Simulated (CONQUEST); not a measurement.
# Converge calculation of MoS2

System: MoS2 (P1, 12 atoms in the cell).
Method: Kohn-Sham DFT of a periodic cell, PBE, PseudoDojo NC PBE, no spin polarisation (CONQUEST 1.3).

The structure derives from an entry of the Crystallography Open Database. It belongs to a series of runs on one base structure; here: multisite_range = 6.5.

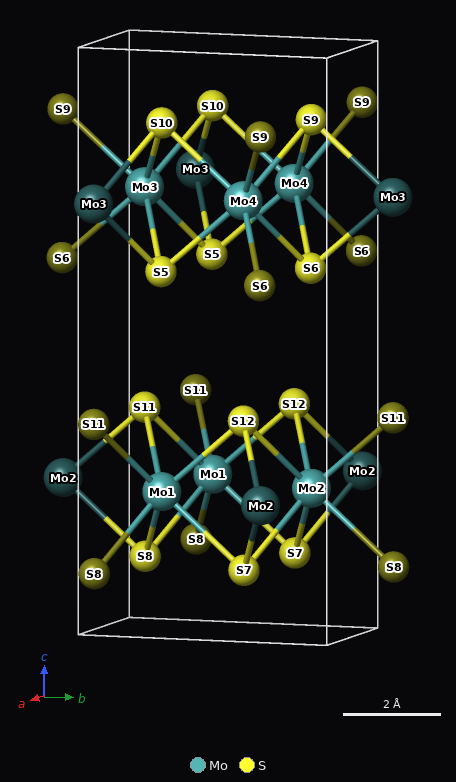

**Figure 1.** The input geometry (ball-and-stick view of the cell of the calculation, seen slightly off an axis; neighbours outside the cell are drawn fainter; atoms are numbered from 1 in the order of the input). An atom can appear more than once, as a periodic image. Near neighbours in the periodic cell (some may lie outside the picture): Mo has 6 S at 2.37 to 2.42 Å; S has 3 Mo at 2.37 to 2.42 Å.

Input file
```
IO.Title MoS2
IO.Coordinates coords.dat
IO.FractionalAtomicCoords T
IO.Iprint 2
IO.Iprint_init 1
General.NumberOfSpecies 2
General.PseudopotentialType hamann
AtomMove.TypeOfRun static
AtomMove.FullStress T
Grid.GridCutoff 120
DM.SolutionMethod diagon
Diag.MPMesh T
Diag.GammaCentred T
Diag.MPMeshX 5
Diag.MPMeshY 3
Diag.MPMeshZ 2
Diag.kT 0.00183747
minE.SCTolerance 1e-6
Basis.MultisiteSF T
Multisite.LFD T
Multisite.Smear T
SC.MaxIters 100
IO.AtomChargeOutput T
SC.KerkerPreCondition T
SC.KerkerFactor 0.3
SC.LinearMixingFactor 0.3
%block ChemicalSpeciesLabel
1 95.940 Mo
2 32.070 S
%endblock
%block Mo
Atom.NumberOfSupports 10
Atom.MultisiteRange 6.5
Atom.LFDRange 6.5
%endblock
%block S
Atom.NumberOfSupports 4
Atom.MultisiteRange 6.5
Atom.LFDRange 6.5
%endblock
```

Machine: 1 thread of Intel Xeon (Sapphire Rapids), 16 GiB of memory available, shared host.

Launched with:
```bash
OMP_NUM_THREADS=1 Conquest
```

What the program printed
```
Simulation cell dimensions:     5.9885 a0 x    10.3725 a0 x    23.2890 a0

      Atomic coordinates (a0)
         Atom         X         Y         Z  Species
            1    0.0097    3.4905    5.8203        1
            2    3.0040    8.6767    5.8203        1
            3    2.9785    1.6949   17.4928        1
            4    5.9728    6.8811   17.4928        1
            5    0.0006    3.4510   14.5422        2
            6    2.9948    8.6372   14.5422        2
            7    0.0093    6.9205    2.8393        2
            8    3.0035    1.7342    2.8393        2
            9    2.9322    8.6484   20.4289        2
           10    5.9265    3.4622   20.4289        2
           11    2.9714    1.7019    8.7494        2
           12    5.9656    6.8881    8.7494        2

         Monkhorst-Pack mesh:   5 x   3 x   2 gamma-centred
        This calculation includes non-local pseudopotentials,
         with a maximum core radius of      7.91802317

    Job title: MoS2
    Job to be run: static calculation

    Ground state search:
      Support functions represented with PAO basis
      Multi-site SFs used with local filter diagonalisation
      Non-spin-polarised electrons
      Solving for the K matrix using diagonalisation
      Using Fermi-Dirac smearing

    Integration grid size:     32 x   60 x  120

    Integration grid spacing:  0.187 a0 x 0.173 a0 x 0.194 a0

    Number of species:  2
    --------------------------------------------------------
    |   #  mass (au)  Charge (e)  SF Rad (a0)  NSF  Label  |
    --------------------------------------------------------
    |   1     95.940      14.000       14.418   10  Mo     |
    |   2     32.070       6.000       12.583    4  S      |
    --------------------------------------------------------

          PAOs are contracted to multi-site support functions
          SCF tolerance:                 0.00000100
          SCF iterations:               100

    The functional used will be GGA PBE96

           radial cut-off to be used is taken to be max PAO cut-off radius for this species:    7.918023

           greatest ang. mom. for making density from PAOs:  2

           radial cut-off to be used is taken to be max PAO cut-off radius for this species:    6.083497

           greatest ang. mom. for making density from PAOs:  2
    Minimum blocs/proc is     3600. Maximum blocs/proc is     3600
    set_atom_dens: In set_atomic_density, electrons :     104.000000000000
 matrix_size & matrix_size_padH =           72          72
    Init_SFcoeff: Time for making initial multi-site SF coeffficients:         191.67719000 ms

    Screened ion int: energy:    -289.225654425822 Ha

    new_SC_potl: Starting.  Tolerance:  0.10000E-05

    PulayMixSC: Starting Pulay mixing, A_up =  0.300 A_dn =  0.300
    PulayMixSC: Spin non-polarised calculation.
    PulayMixSC: with Kerker preconditioning, q0 =  0.300
    Init_SFcoeff: Time for making initial multi-site SF coeffficients:         191.34203100 ms
          Harris-Foulkes Energy            :      -369.853514959154666 Ha
          (TS=0 as O(N) or entropic contribution is negligible)
          DFT Total Energy                 :      -368.826949647506069 Ha
          Total number of electrons        :       104.000000000004718
    PulayMixSC: Pulay iteration     1 residual:              0.35063E-02
    Init_SFcoeff: Time for making initial multi-site SF coeffficients:         191.30811800 ms
          Harris-Foulkes Energy            :      -369.725593622231600 Ha
          (TS=0 as O(N) or entropic contribution is negligible)
          DFT Total Energy                 :      -369.241784183442007 Ha
          Total number of electrons        :       104.000023200575200
    PulayMixSC: Pulay iteration     2 residual:              0.24637E-02
    Init_SFcoeff: Time for making initial multi-site SF coeffficients:         190.30152000 ms
          Harris-Foulkes Energy            :      -369.615624021794702 Ha
          (TS=0 as O(N) or entropic contribution is negligible)
          DFT Total Energy                 :      -369.602952435417876 Ha
          Total number of electrons        :       104.000075567255450
    PulayMixSC: Pulay iteration     3 residual:              0.63798E-03
    Init_SFcoeff: Time for making initial multi-site SF coeffficients:         190.34241400 ms
          Harris-Foulkes Energy            :      -369.632013579733780 Ha
          (TS=0 as O(N) or entropic contribution is negligible)
          DFT Total Energy                 :      -369.554873648258024 Ha
          Total number of electrons        :       104.000066114024278
    PulayMixSC: Pulay iteration     4 residual:              0.99101E-03
    Init_SFcoeff: Time for making initial multi-site SF coeffficients:         189.64158100 ms
          Harris-Foulkes Energy            :      -369.614692937131792 Ha
          (TS=0 as O(N) or entropic contribution is negligible)
          DFT Total Energy                 :      -369.609762890263937 Ha
          Total number of electrons        :       104.000087690335803
    PulayMixSC: Pulay iteration     5 residual:              0.19644E-03
    Init_SFcoeff: Time for making initial multi-site SF coeffficients:         190.07556100 ms
          Harris-Foulkes Energy            :      -369.614429045620113 Ha
          (TS=0 as O(N) or entropic contribution is negligible)
          DFT Total Energy                 :      -369.613776768428693 Ha
          Total number of electrons        :       104.000080521612986
    PulayMixSC: Pulay iteration     6 residual:              0.69454E-04
    Init_SFcoeff: Time for making initial multi-site SF coeffficients:         190.28481600 ms
          Harris-Foulkes Energy            :      -369.614442127663835 Ha
          (TS=0 as O(N) or entropic contribution is negligible)
          DFT Total Energy                 :      -369.614129497933845 Ha
          Total number of electrons        :       104.000080444441153
    PulayMixSC: Pulay iteration     7 residual:              0.48258E-04
    Init_SFcoeff: Time for making initial multi-site SF coeffficients:         307.09398100 ms
          Harris-Foulkes Energy            :      -369.614513843255622 Ha
          (TS=0 as O(N) or entropic contribution is negligible)
          DFT Total Energy                 :      -369.614501630061227 Ha
          Total number of electrons        :       104.000081990528926
    PulayMixSC: Pulay iteration     8 residual:              0.12086E-04
    Init_SFcoeff: Time for making initial multi-site SF coeffficients:         189.94310100 ms
          Harris-Foulkes Energy            :      -369.614522174246645 Ha
          (TS=0 as O(N) or entropic contribution is negligible)
          DFT Total Energy                 :      -369.614513490977970 Ha
          Total number of electrons        :       104.000081802969987
    PulayMixSC: Pulay iteration     9 residual:              0.10504E-04
    Init_SFcoeff: Time for making initial multi-site SF coeffficients:         190.03776300 ms
          Harris-Foulkes Energy            :      -369.614561230111917 Ha
          (TS=0 as O(N) or entropic contribution is negligible)
          DFT Total Energy                 :      -369.614559627741642 Ha
          Total number of electrons        :       104.000080718446611
    PulayMixSC: Pulay iteration    10 residual:              0.43011E-05
    Init_SFcoeff: Time for making initial multi-site SF coeffficients:         190.91445000 ms
          Harris-Foulkes Energy            :      -369.614566049493931 Ha
          (TS=0 as O(N) or entropic contribution is negligible)
          DFT Total Energy                 :      -369.614564811541982 Ha
          Total number of electrons        :       104.000080809243016
    PulayMixSC: Pulay iteration    11 residual:              0.36347E-05
    Init_SFcoeff: Time for making initial multi-site SF coeffficients:         190.07932000 ms
          Harris-Foulkes Energy            :      -369.614577078835282 Ha
          (TS=0 as O(N) or entropic contribution is negligible)
          DFT Total Energy                 :      -369.614576472338172 Ha
          Total number of electrons        :       104.000081198071825
    PulayMixSC: Pulay iteration    12 residual:              0.22389E-05
    Init_SFcoeff: Time for making initial multi-site SF coeffficients:         190.07137000 ms
          Harris-Foulkes Energy            :      -369.614581056645022 Ha
          (TS=0 as O(N) or entropic contribution is negligible)
          DFT Total Energy                 :      -369.614580546867273 Ha
          Total number of electrons        :       104.000081197349175
    PulayMixSC: Pulay iteration    13 residual:              0.15971E-05
    Init_SFcoeff: Time for making initial multi-site SF coeffficients:         190.10660700 ms
          Harris-Foulkes Energy            :      -369.614583903424659 Ha
          (TS=0 as O(N) or entropic contribution is negligible)
          DFT Total Energy                 :      -369.614583533692780 Ha
          Total number of electrons        :       104.000081155853366
    PulayMixSC: Pulay iteration    14 residual:              0.12070E-05
    Init_SFcoeff: Time for making initial multi-site SF coeffficients:         193.17004800 ms
          Harris-Foulkes Energy            :      -369.614586811014703 Ha
          (TS=0 as O(N) or entropic contribution is negligible)
          DFT Total Energy                 :      -369.614586625865400 Ha
          Total number of electrons        :       104.000081147299781
    PulayMixSC: Pulay iteration    15 residual:              0.79732E-06
    PulayMixSC: Reached SCF tolerance of  0.79732E-06 after     15 iterations
      | Number of electrons      =       104.000081
      |* band energy as 2Tr[K.H] =       -84.392245496208545 Ha
      |  screened ion-ion energy =      -289.225654425821688 Ha
      |  Ha correction           =         3.514049000181663 Ha
      |  XC correction           =         0.489239608349100 Ha
      |* Harris-Foulkes energy   =      -369.614586811014703 Ha
      |* DFT total energy        =      -369.614586625865400 Ha
      |  estimated accuracy      =        -0.000000185149304 Ha

    force: Forces on atoms (Ha/a0)
    force:  Atom   X              Y              Z
    force:     1  -0.0036665820  -0.0095796709  -0.0088789007
    force:     2  -0.0036665820  -0.0095796709  -0.0088789007
    force:     3  -0.0033041150   0.0070233131  -0.0026625255
    force:     4  -0.0033041150   0.0070233131  -0.0026625255
    force:     5  -0.0015424466  -0.0031332468  -0.0090741292
    force:     6  -0.0015424466  -0.0031332468  -0.0090741292
    force:     7   0.0001307294   0.0028291702  -0.0029182488
    force:     8   0.0001307294   0.0028291702  -0.0029182488
    force:     9   0.0048959789  -0.0041541900   0.0111393833
    force:    10   0.0048959789  -0.0041541900   0.0111393833
    force:    11   0.0034685769   0.0065135280   0.0123207560
    force:    12   0.0034685769   0.0065135280   0.0123207560

    force: Maximum force :        0.01232076(Ha/a0) on atom        11 in z direction
    force: Force Residual:        0.01106065 Ha/a0
    force: Total stress:         -4.05274081    -0.00474543    -1.08548088 GPa
                            -0.00500621    -5.07553211    -0.27659879
                            -1.06132911    -0.27105836    -6.94501153
    force: Average pressure:      5.35776148 GPa

    force: Finished force
    get_E_and_F: Change in energy during last step of electronic optimisation: -0.29076E-05

    BIBLIOGRAPHY: Please consider citing the following references in the conquest.bib file

    CONQUEST:         Bowler2002pt, Miyazaki2004, Nakata2020
    Basis:            Bowler2019, Nakata2014, Nakata2015
    DM:               Bowler:2006xr
    Pseudopotentials: Hamann2013, Bowler2019
    XC functional:    Perdew1996
```

File coords.dat
```
    5.9885420889     0.0000000000     0.0000000000
    0.0000000000    10.3724591610     0.0000000000
    0.0000000000     0.0000000000    23.2889847599
12
  0.0016175000   0.3365135000   0.2499160000 1 T T T
  0.5016175000   0.8365135000   0.2499160000 1 T T T
  0.4973655000   0.1634055000   0.7511210000 1 T T T
  0.9973655000   0.6634055000   0.7511210000 1 T T T
  0.0000935000   0.3327055000   0.6244260000 2 T T T
  0.5000935000   0.8327055000   0.6244260000 2 T T T
  0.0015490000   0.6671960000   0.1219170000 2 T T T
  0.5015490000   0.1671960000   0.1219170000 2 T T T
  0.4896390000   0.8337880000   0.8771920000 2 T T T
  0.9896390000   0.3337880000   0.8771920000 2 T T T
  0.4961740000   0.1640750000   0.3756890000 2 T T T
  0.9961740000   0.6640750000   0.3756890000 2 T T T
```

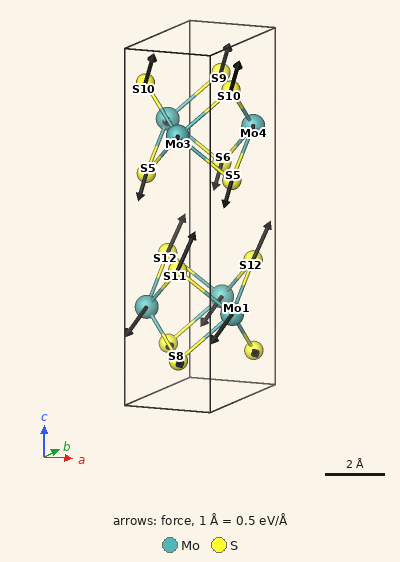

**Figure 2.** Forces on the atoms as black arrows (ball-and-stick view of the cell of the calculation, seen slightly off an axis; atoms are numbered from 1 in the order of the input). The largest act on S11, S12 (0.74 eV/Å); Mo1, Mo2 (0.70 eV/Å); S9, S10 (0.66 eV/Å); S5, S6 (0.50 eV/Å), among others. The geometry is not a stationary point of this energy.

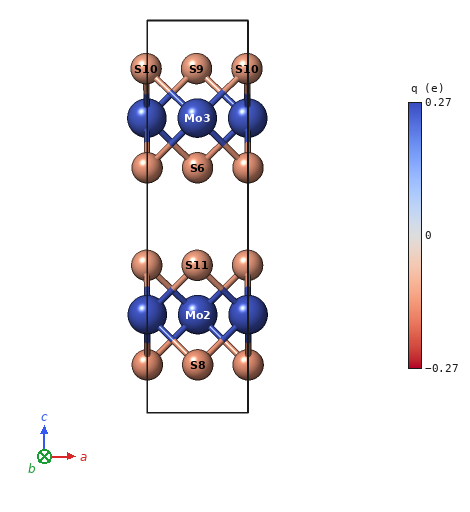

**Figure 3.** Mulliken charges, as the colour of each atom (ball-and-stick view of the cell of the calculation, along the b axis; atoms are numbered from 1 in the order of the input). By element: Mo +0.25 and S −0.13 to −0.12 e.

Key numbers

- outcome: converged
- space group (tolerance 0.01 Å): P1 (1)
- electrons treated: 104
- free energy: −10057.7253 eV
- gap on the k-point mesh: 1.06 eV
- pressure: 5.36 GPa
- largest force (length of the vector): 0.739 eV/Å
- wall time: 2.2 min
- peak memory: 1.8 GiB

Notes

The cell is under a pressure of 5.4 GPa at this level, so it is not at its equilibrium volume.
